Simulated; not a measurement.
**Run report: BiRh, band-structure calculation**

BiRh (P6₃/mmc, 4 atoms in the cell), computed with DFT PBE, spin-orbit coupling, plane waves, PAW.

The structure derives from an entry of the Crystallography Open Database. It belongs to a series of runs on one base structure; here: spin-orbit coupling: bands, spin texture, Fermi surface.

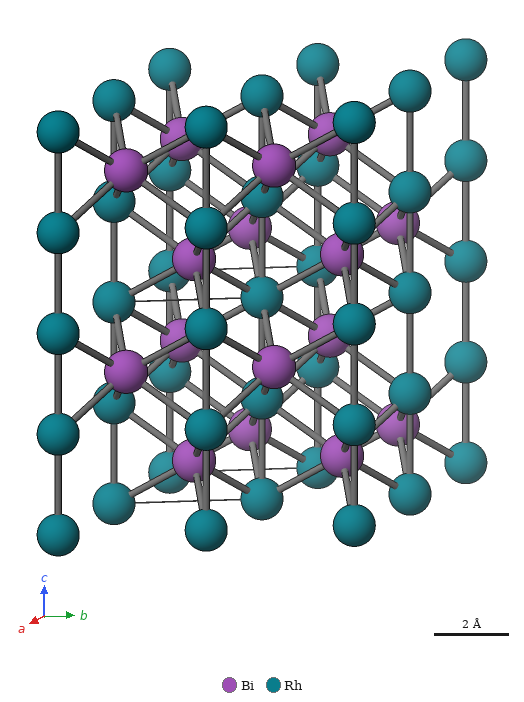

Fig. 1: The structure as given in the input (ball-and-stick view of the cell of the calculation, repeated 2 × 2 × 2, seen slightly off an axis). Near neighbours in the crystal (not all of them lie inside the picture): Bi has 6 Rh at 2.76 Å; Rh has 6 Bi at 2.76 Å and 2 Rh at 2.83 Å.

## The input
```yaml
crystal:
  lattice:
    - [4.0940003015, -1.0e-10, 0.0]
    - [-2.0470001507, 3.5455082643, 0.0]
    - [0.0, 0.0, 5.662999221]
  atoms:
    - { symbol: Bi, position: [0.3333333333, 0.6666666667, 0.25] }
    - { symbol: Bi, position: [0.6666666667, 0.3333333333, 0.75] }
    - { symbol: Rh, position: [0.0, 0.0, 0.0] }
    - { symbol: Rh, position: [0.0, 0.0, 0.5] }
basis:
  ecutwfc: 420
  ecutrho_ratio: 4
kpoints:
  mp_grid: { grid: [8, 8, 6] }
  band_path:
    path:
      - [[0.0, 0.0, 0.0], [0.5, 0.0, 0.0], [0.33333333, 0.33333333, 0.0], [0.0, 0.0, 0.0], [0.0, 0.0, 0.5], [0.5, 0.0, 0.5], [0.33333333, 0.33333333, 0.5], [0.0, 0.0, 0.5]]
      - [[0.5, 0.0, 0.5], [0.5, 0.0, 0.0]]
      - [[0.33333333, 0.33333333, 0.5], [0.33333333, 0.33333333, 0.0]]
    npoints: 10
hamiltonian:
  xc: pbe
scf:
  occupations: { method: gaussian, width: 0.05 }
output:
  forces: true
  stress: true
  eigenvalues: true
  populations: true
  eigenstates:
    nscf_kmesh: { grid: [12, 12, 8] }
    de_dk: true
    e_range: [-2.5, 2.5]
  write_density: true
  write_potential: true
  elf: true
  volumetric_format: npy
magnetization:
  noncollinear: true
  spin_orbit: true
```

Machine: 8 threads of Arm Neoverse V2, 24 GiB of memory available, shared host.

Launch command:
```bash
dft run input.yaml --threads 8 --pin off --max-ram 15360MiB --backend cpu --events-out ev --progress --plain --runs-dir out
```

## Output
```
Engine: dft, aarch64-unknown-linux-gnu
Pseudopotentials: kind: paw_fr
Pseudopotential: Bi, paw_fr, valence charge 15, recommended cutoff 420 eV (normal), Bi.paw#standard-fr
Pseudopotential: Rh, paw_fr, valence charge 17, recommended cutoff 420 eV (normal), Rh.paw#standard-fr
Functional definition: PBE
  parameter kappa = 0.804
  parameter beta = 0.06672455060314922
  exchange = pbe_x(kappa = kappa, mu = beta*pi^2/3)
  correlation = pbe_c(beta = beta)
non-collinear run that drives no moment, with spin-orbit: no starting moment large enough to seed its density (crystal.atoms[].spin), no starting occupations that ask for one, no magnetisation constraint and no magnetic field, so the semilocal B_xc is pinned to zero
Crystal: 4 atoms, lattice volume = 82.200 Å³
Basis set: ecut = 420 eV, 1603 PW (Γ), exchange–correlation on 60×60×80 points (8 copies of the dense FFT grid, shifted against one another)
Bands: 78, of which v1, the nominal top of the filled ones, is band 64 counted from 1 (63 counted from 0)
Symmetry: 24 space group operations + 24 with time reversal
Magnetic group: BNS 194.264 (UNI 1494), of the structure as read, at distance tolerance 4.3e-5 Å
k-points: 40 of 384
Projection manifold: j_resolved (fully-relativistic pseudo-atomic orbitals)
Non-local potential: Bi, projectors of the file, l = 0: 2, l = 1: 4, l = 2: 4, l = 3: 4
Non-local potential: Rh, projectors of the file, l = 0: 3, l = 1: 4, l = 2: 4, l = 3: 2
PAW form: soft (Blöchl's): semilocal exchange-correlation on the pseudo side does not see the compensation charge
PAW one-centre angular grid: Bi, 590 points (default); XC on 96 Gauss nodes
PAW one-centre angular grid: Rh, 590 points (default); XC on 96 Gauss nodes
Initial density: superposition of atomic densities (chi_scale 0.1, normalization cell, long waves kept (reshape's long-wave potential 0.00 eV rms))
Initial wavefunctions: pseudopotential atomic-orbital guess
Functional: x = pbe(κ = 0.804, μ = 0.2195149727645171), c = pbe(β = 0.06672455060314922)
SCF iter   1: F=—  HF=-37687.063456 eV  |F-HF|=—  |Δ(HF+E_count)|=         —  Δρ=6.66e-2  dr2=3.21e0  dr2_m=0.00e0 (ungated)  ethr=3.10e-3  |M|=0.00e0 ∫|m|=0.00e0 μB  |m|>n=0.0e0 m-floor=0.0e0 τ_xc=0.0e0  β_m=0.30  ⟨swp⟩=7.2  Hψ=7201  notcnv=0  defer=66
preconditioner: auto → Kerker (q_TF=auto, 2.617 Å⁻¹)  [metal: Δε(μ)=0.038 eV  Ē_g=15.705 eV  σ=0.050 eV  W_gap=0.40  n_scr=22 (ndim 8)  ℏωp=28.4 eV  f_vac=0.000  D(μ)=3.89/eV (n_scr^D=34)]
spin=Noncollinear: Kerker preconditioning applied to the charge; magnetization (m_x, m_y, m_z) channels mix plain (no charge-response kernel on spin).
SCF iter   2: F=—  HF=-37686.559519 eV  |F-HF|=—  |Δ(HF+E_count)|=   5.04e-1  Δρ=3.34e-2  dr2=5.85e-1  dr2_m=0.00e0 (ungated)  ethr=3.10e-3  |M|=0.00e0 ∫|m|=0.00e0 μB  |m|>n=0.0e0 m-floor=0.0e0 τ_xc=0.0e0  β_m=0.41  ⟨swp⟩=2.0  Hψ=2087  notcnv=0  defer=302
SCF iter   3: F=—  HF=-37686.475145 eV  |F-HF|=—  |Δ(HF+E_count)|=   8.44e-2  Δρ=1.35e-2  dr2=1.17e-1  dr2_m=0.00e0 (ungated)  ethr=9.13e-4  |M|=0.00e0 ∫|m|=0.00e0 μB  |m|>n=0.0e0 m-floor=0.0e0 τ_xc=0.0e0  β_m=0.70  ⟨swp⟩=2.0  Hψ=1938  notcnv=0  defer=308
SCF iter   4: F=—  HF=-37686.470906 eV  |F-HF|=—  |Δ(HF+E_count)|=   4.24e-3  Δρ=3.46e-3  dr2=1.05e-2  dr2_m=0.00e0 (ungated)  ethr=1.82e-4  |M|=0.00e0 ∫|m|=0.00e0 μB  |m|>n=0.0e0 m-floor=0.0e0 τ_xc=0.0e0  β_m=0.85  ⟨swp⟩=2.1  Hψ=2032  notcnv=0  defer=312
SCF iter   5: F=—  HF=-37686.470916 eV  |F-HF|=—  |Δ(HF+E_count)|=   9.82e-6  Δρ=7.80e-4  dr2=6.72e-4  dr2_m=0.00e0 (ungated)  ethr=1.64e-5  |M|=0.00e0 ∫|m|=0.00e0 μB  |m|>n=0.0e0 m-floor=0.0e0 τ_xc=0.0e0  β_m=0.93  ⟨swp⟩=2.0  Hψ=2039  notcnv=0  defer=312
SCF iter   6: F=—  HF=-37686.471159 eV  |F-HF|=—  |Δ(HF+E_count)|=   2.44e-4  Δρ=2.90e-4  dr2=1.09e-4  dr2_m=0.00e0 (ungated)  ethr=1.05e-6  |M|=0.00e0 ∫|m|=0.00e0 μB  |m|>n=0.0e0 m-floor=0.0e0 τ_xc=0.0e0  β_m=0.96  ⟨swp⟩=2.0  Hψ=1767  notcnv=0  defer=312
SCF iter   7: F=—  HF=-37686.471205 eV  |F-HF|=—  |Δ(HF+E_count)|=   4.53e-5  Δρ=6.72e-5  dr2=5.27e-6  dr2_m=0.00e0 (ungated)  ethr=1.71e-7  |M|=0.00e0 ∫|m|=0.00e0 μB  |m|>n=0.0e0 m-floor=0.0e0 τ_xc=0.0e0  β_m=0.98  ⟨swp⟩=2.0  Hψ=1903  notcnv=0  defer=312
SCF iter   8: F=—  HF=-37686.471197 eV  |F-HF|=—  |Δ(HF+E_count)|=   7.98e-6  Δρ=1.92e-5  dr2=3.32e-7  dr2_m=0.00e0 (ungated)  ethr=8.23e-9  |M|=0.00e0 ∫|m|=0.00e0 μB  |m|>n=0.0e0 m-floor=0.0e0 τ_xc=0.0e0  β_m=0.99  ⟨swp⟩=2.0  Hψ=2367  notcnv=0  defer=312
SCF iter   9: F=—  HF=-37686.471197 eV  |F-HF|=—  |Δ(HF+E_count)|=  1.24e-10  Δρ=4.38e-6  dr2=1.80e-8  dr2_m=0.00e0 (ungated)  ethr=5.18e-10  |M|=0.00e0 ∫|m|=0.00e0 μB  |m|>n=0.0e0 m-floor=0.0e0 τ_xc=0.0e0  β_m=1.00  ⟨swp⟩=2.0  Hψ=1937  notcnv=0  defer=312
SCF iter  10: F=—  HF=-37686.471197 eV  |F-HF|=—  |Δ(HF+E_count)|=   1.35e-9  Δρ=1.69e-6  dr2=2.87e-9  dr2_m=0.00e0 (ungated)  ethr=2.81e-11  |M|=0.00e0 ∫|m|=0.00e0 μB  |m|>n=0.0e0 m-floor=0.0e0 τ_xc=0.0e0  β_m=1.00  ⟨swp⟩=2.0  Hψ=1962  notcnv=0  defer=312
SCF iter  11: F=—  HF=-37686.471197 eV  |F-HF|=—  |Δ(HF+E_count)|=  1.53e-10  Δρ=8.08e-7  dr2=6.26e-10  dr2_m=0.00e0 (ungated)  ethr=4.49e-12  |M|=0.00e0 ∫|m|=0.00e0 μB  |m|>n=0.0e0 m-floor=0.0e0 τ_xc=0.0e0  β_m=1.00  ⟨swp⟩=2.1  Hψ=1967  notcnv=0  defer=312
SCF iter  12: F=—  HF=-37686.471197 eV  |F-HF|=—  |Δ(HF+E_count)|=  1.16e-10  Δρ=1.88e-7  dr2=3.25e-11  dr2_m=0.00e0 (ungated)  ethr=1.00e-12  |M|=0.00e0 ∫|m|=0.00e0 μB  |m|>n=0.0e0 m-floor=0.0e0 τ_xc=0.0e0  β_m=1.00  ⟨swp⟩=2.0  Hψ=1703  notcnv=0  defer=312
SCF iter  13: F=-37686.471197 eV  HF=-37686.471197 eV  |F-HF|=7.28e-12  |Δ(HF+E_count)|=  7.28e-12  Δρ=3.47e-8  dr2=1.11e-12  dr2_m=0.00e0 (ungated)  ethr=1.00e-12  |M|=0.00e0 ∫|m|=0.00e0 μB  |m|>n=0.0e0 m-floor=0.0e0 τ_xc=0.0e0  ⟨swp⟩=12.2  Hψ=8384  notcnv=0
SCF 1 converged in 13 iterations: F = -37686.471197 eV  dr2 = 1.11e-12
  greatest PAW one-centre occupation: 1.000 electrons in one spin orbital (limit 2), on the Rh atom at site 3 (counted from 0), in its partial waves of l = 0
```

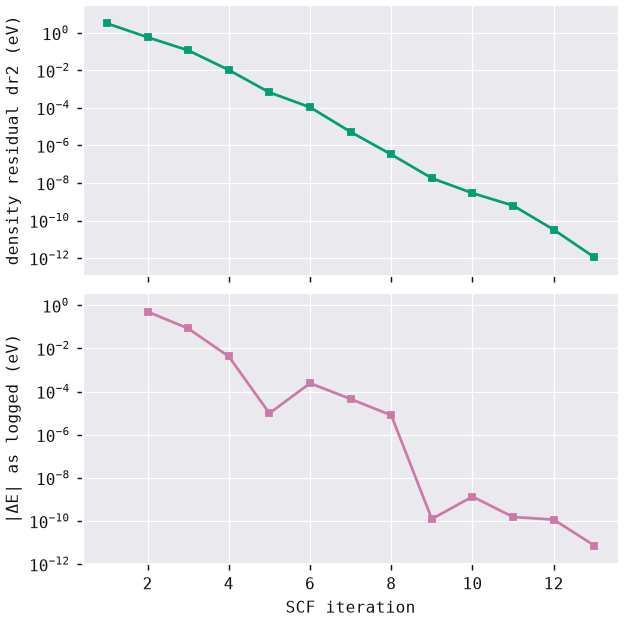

Fig. 2: Convergence of the self-consistent field: density residual dr2 and size of the energy change against the SCF iteration. The residual falls at every step.

```
NSCF: frozen V_eff on 93 k-points
NSCF: frozen V_eff on 95 k-points
SCF converged after 13 iterations
Magnetization: |M| = 0.0000 μB,  M = (+0.0000, +0.0000, +0.0000) μB
Absolute magnetization: 0.0000 μB (∫|m|)
  site 0: m = (+0.0000, +0.0000, +0.0000) μB, |m| = 0.0000 μB  (R = 1.14 Å)
  site 1: m = (+0.0000, +0.0000, +0.0000) μB, |m| = 0.0000 μB  (R = 1.14 Å)
  site 2: m = (+0.0000, +0.0000, +0.0000) μB, |m| = 0.0000 μB  (R = 1.14 Å)
  site 3: m = (+0.0000, +0.0000, +0.0000) μB, |m| = 0.0000 μB  (R = 1.14 Å)
Free energy (F): -37686.471197 eV
Harris-Foulkes:  -37686.471197 eV  (|F-HF|=7.28e-12)
Internal energy: -37686.467559 eV  (E = F + TS)
E sigma→0 (E₀):  -37686.469378 eV
Entropy (-TS):   -0.003638 eV (-0.909 meV/atom)
Fermi energy:    16.351803 eV
--- Per-component energies (eV) ---
  E_band       = -379.403839
  E_kinetic    = 1766.232449
  E_local      = -6754.379994  (includes V_loc(G=0)·N_el)
  E_nonlocal   = 1838.266899
  E_hartree    = 2372.845687
  E_xc         = -747.215489
  E_vxc        = -847.026624  (∫ρ·V_xc dr)
  E_paw        = -28596.794807  (= ΣΔE_a)
  E_vpaw       = -1128.189010  (= ΣTr[D̂ρ^β])
  E_aug_tail   = 0.000986  (compensation charges beyond the density's cutoff)
  E_ewald      = -7565.423291
  E_smearing   = -0.003638  (= −TS)
  E_closure    = 0.000000  (closes the sum)
  Σ components = -37686.471197   (vs F -37686.471197, Δ=0.00e0)
--- Forces (eV/Å), atoms counted from 1 ---
  atom   1  Bi    -0.00000000     0.00000000     0.00000000
  atom   2  Bi     0.00000000    -0.00000000    -0.00000000
  atom   3  Rh     0.00000000    -0.00000000     0.00000000
  atom   4  Rh     0.00000000    -0.00000000     0.00000000
  max |Σ_I F_I| component: 4.63e-17 eV/Å
--- Stress (GPa, compression-positive) ---
        6.509450       0.000000       0.000000
       -0.000000       6.509450      -0.000000
        0.000000      -0.000000       5.951467
  P = ⅓ Tr σ = 6.3235 GPa (63.235 kbar)
--- Band table (eV; the first three rows and the last of 40) ---
  k-point 0: bands = ["-61.6605", "-61.6605", "-61.6402", "-61.6402", "-32.3336", "-32.3336", "-32.2778", "-32.2778", "-28.5295", "-28.5295", "-28.4004", "-28.4004", "-28.3731", "-28.3731", "-28.3646", "-28.3646", "-8.0385", "-8.0385", "-8.0134", "-8.0134", "-7.9897", "-7.9897", "-7.9822", "-7.9822", "-5.0939", "-5.0939", "-5.0591", "-5.0591", "-5.0373", "-5.0373", "-5.0194", "-5.0194", "-5.0153", "-5.0153", "-4.9879", "-4.9879", "3.3532", "3.3532", "6.2840", "6.2840", "10.3564", "10.3564", "11.8140", "11.8140", "12.1659", "12.1659", "12.5656", "12.5656", "13.6066", "13.6066", "13.6605", "13.6605", "14.2357", "14.2357", "14.4693", "14.4693", "15.2645", "15.2645", "15.4270", "15.4270", "16.1567", "16.1567", "17.6855", "17.6855", "18.5520", "18.5520", "19.8694", "19.8694", "20.1535", "20.1535", "20.3553", "20.3553", "21.4026", "21.4026", "21.6363", "21.6363", "23.1746", "23.1746"]
  k-point 1: bands = ["-61.6591", "-61.6591", "-61.6416", "-61.6416", "-32.3297", "-32.3297", "-32.2814", "-32.2814", "-28.5189", "-28.5189", "-28.3986", "-28.3986", "-28.3761", "-28.3761", "-28.3750", "-28.3750", "-8.0352", "-8.0352", "-8.0113", "-8.0113", "-7.9929", "-7.9929", "-7.9843", "-7.9843", "-5.0869", "-5.0869", "-5.0579", "-5.0579", "-5.0394", "-5.0394", "-5.0183", "-5.0183", "-5.0152", "-5.0152", "-4.9951", "-4.9951", "3.4775", "3.4775", "5.9170", "5.9170", "10.8133", "10.8133", "11.9791", "11.9791", "12.2752", "12.2752", "12.7005", "12.7005", "13.6777", "13.6777", "13.7392", "13.7392", "14.0754", "14.0754", "14.0793", "14.0793", "15.0116", "15.0116", "15.1925", "15.1925", "16.6057", "16.6057", "17.2147", "17.2147", "18.9046", "18.9046", "19.1971", "19.1971", "20.1482", "20.1482", "20.3566", "20.3566", "21.3119", "21.3119", "22.5325", "22.5325", "23.3108", "23.3108"]
  k-point 2: bands = ["-61.6554", "-61.6554", "-61.6453", "-61.6453", "-32.3191", "-32.3191", "-32.2912", "-32.2912", "-28.4895", "-28.4895", "-28.4071", "-28.4071", "-28.3936", "-28.3936", "-28.3800", "-28.3800", "-8.0262", "-8.0262", "-8.0056", "-8.0056", "-8.0017", "-8.0017", "-7.9900", "-7.9900", "-5.0678", "-5.0678", "-5.0544", "-5.0544", "-5.0442", "-5.0442", "-5.0166", "-5.0166", "-5.0152", "-5.0152", "-5.0148", "-5.0148", "3.8437", "3.8437", "5.1690", "5.1690", "11.6907", "11.6907", "12.5208", "12.5208", "12.5898", "12.5898", "12.9700", "12.9700", "13.3492", "13.3492", "13.5864", "13.5864", "13.9638", "13.9638", "13.9641", "13.9641", "14.6672", "14.6672", "14.7380", "14.7380", "16.4014", "16.4014", "16.6443", "16.6443", "18.6099", "18.6099", "19.6657", "19.6657", "19.7844", "19.7844", "21.0085", "21.0085", "21.1741", "21.1741", "23.2795", "23.2795", "23.5770", "23.5770"]
  k-point 39: bands = ["-61.6502", "-61.6502", "-61.6502", "-61.6502", "-32.3064", "-32.3064", "-32.3058", "-32.3058", "-28.4497", "-28.4497", "-28.4493", "-28.4493", "-28.3912", "-28.3912", "-28.3897", "-28.3897", "-8.0144", "-8.0144", "-8.0098", "-8.0098", "-7.9890", "-7.9890", "-7.9818", "-7.9818", "-5.0670", "-5.0670", "-5.0448", "-5.0448", "-5.0245", "-5.0245", "-5.0095", "-5.0095", "-4.9988", "-4.9988", "-4.9972", "-4.9972", "5.4835", "5.4835", "5.5051", "5.5051", "11.0208", "11.0208", "11.2936", "11.2936", "12.2065", "12.2065", "12.7028", "12.7028", "13.1639", "13.1639", "13.2634", "13.2634", "14.2474", "14.2474", "14.2560", "14.2560", "14.4137", "14.4137", "14.5702", "14.5702", "15.2770", "15.2770", "15.2847", "15.2847", "15.9625", "15.9625", "16.0726", "16.0726", "20.7291", "20.7291", "21.1417", "21.1417", "22.8946", "22.8946", "22.9537", "22.9537", "24.4896", "24.4896"]
--- Löwdin populations: 4 sites ---
  site symbol       q [e]
     0     Bi     14.8467
     1     Bi     14.8467
     2     Rh     17.0265
     3     Rh     17.0265
  spilling = 0.003964 (of n_electrons = 64.000000)
--- Fermi surface from the table of eigenstates, both spin states counted (twice the sheets' area in a run without spin) ---
  How far the three rows differ hints at the mesh's error and does not bound it.
  reading                E - E_F (eV)   area (Å⁻²)  resistivity times mean free path along x, y, z (Ω·m²), under one mean free path over the surface
  by tetrahedra                0.0015       30.399  9.1499e-16  9.1499e-16  1.2542e-15
  by the states' slopes  not read: the table lacks a row of a band that the level cuts (widen output.eigenstates.e_range, raise output.eigenstates.top_band)
  on every second point       -0.0147       26.275  9.8849e-16  9.8849e-16  1.8014e-15
```

## File populations.tsv
```
# site	symbol	l	j	q
# orbitals = lowdin
# n_electrons = 64.000000
# spilling = 0.003964
0	Bi	0_6S	0.5	1.728703
0	Bi	1_6P	0.5	1.238757
0	Bi	1_6P	1.5	1.884531
0	Bi	2_5D	1.5	3.998387
0	Bi	2_5D	2.5	5.996304
1	Bi	0_6S	0.5	1.728703
1	Bi	1_6P	0.5	1.238757
1	Bi	1_6P	1.5	1.884531
1	Bi	2_5D	1.5	3.998387
1	Bi	2_5D	2.5	5.996304
2	Rh	0_4S	0.5	1.987884
2	Rh	0_5S	0.5	0.537719
2	Rh	1_4P	0.5	1.996558
2	Rh	1_4P	1.5	3.992740
2	Rh	2_4D	1.5	3.494496
2	Rh	2_4D	2.5	5.017076
3	Rh	0_4S	0.5	1.987884
3	Rh	0_5S	0.5	0.537719
3	Rh	1_4P	0.5	1.996558
3	Rh	1_4P	1.5	3.992740
3	Rh	2_4D	1.5	3.494496
3	Rh	2_4D	2.5	5.017076
```

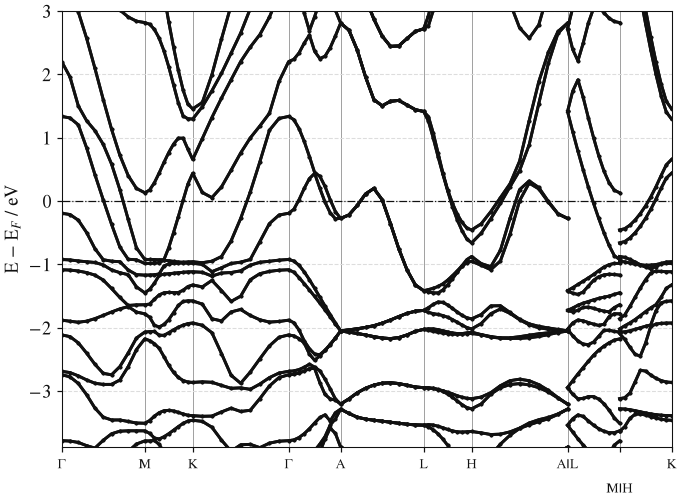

Fig. 3: Band structure along Γ–M–K–Γ–A–L–H–A|L–M|H–K, with energies from the Fermi level. Bands cross the Fermi level: a metal at this level of theory.

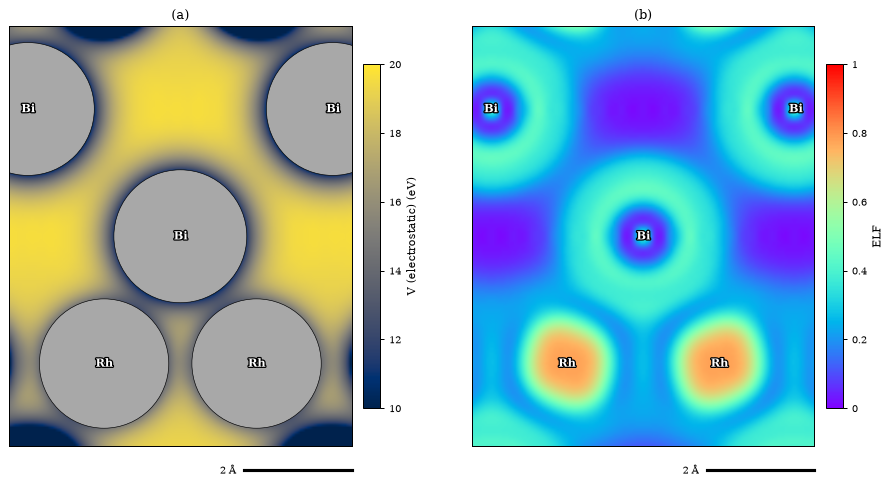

Fig. 4: (a) electrostatic potential (local pseudopotential plus Hartree) felt by an electron; (b) ELF on the (110) plane of the conventional cell. Grey discs, where drawn, cover atomic cores. Atoms in the plane: Bi and Rh. Rh–Rh (2.83 Å): the ELF is about 0.25 at the midpoint; no localised pair between them. The strong features right at Rh lie inside the PAW spheres (semicore, d or f shells) and say nothing about bonding. Outside the cores the potential energy rises away from the atoms and is highest about 2.4 Å from the nearest atoms; outside the discs it spans about 9 eV, and its zero is arbitrary. The fields are those of the smooth PAW valence density.

## Results in brief

```csv
quantity,value
outcome,converged
space group (tolerance 0.01 Å),P6₃/mmc (194)
electrons treated,64
free energy,−37686.4712 eV
Fermi energy,16.352 eV
gap on the k-point mesh,none (metallic)
net moment of the cell,0.00 μB
integrated absolute moment,0.00 μB
pressure,6.32 GPa
largest force (length of the vector),under 0.001 eV/Å
wall time,42 s (CPU time 5.5 min)
peak memory,1.5 GiB
```

## Remarks

The cell is under a pressure of 6.3 GPa at this level, so it is not at its equilibrium volume.
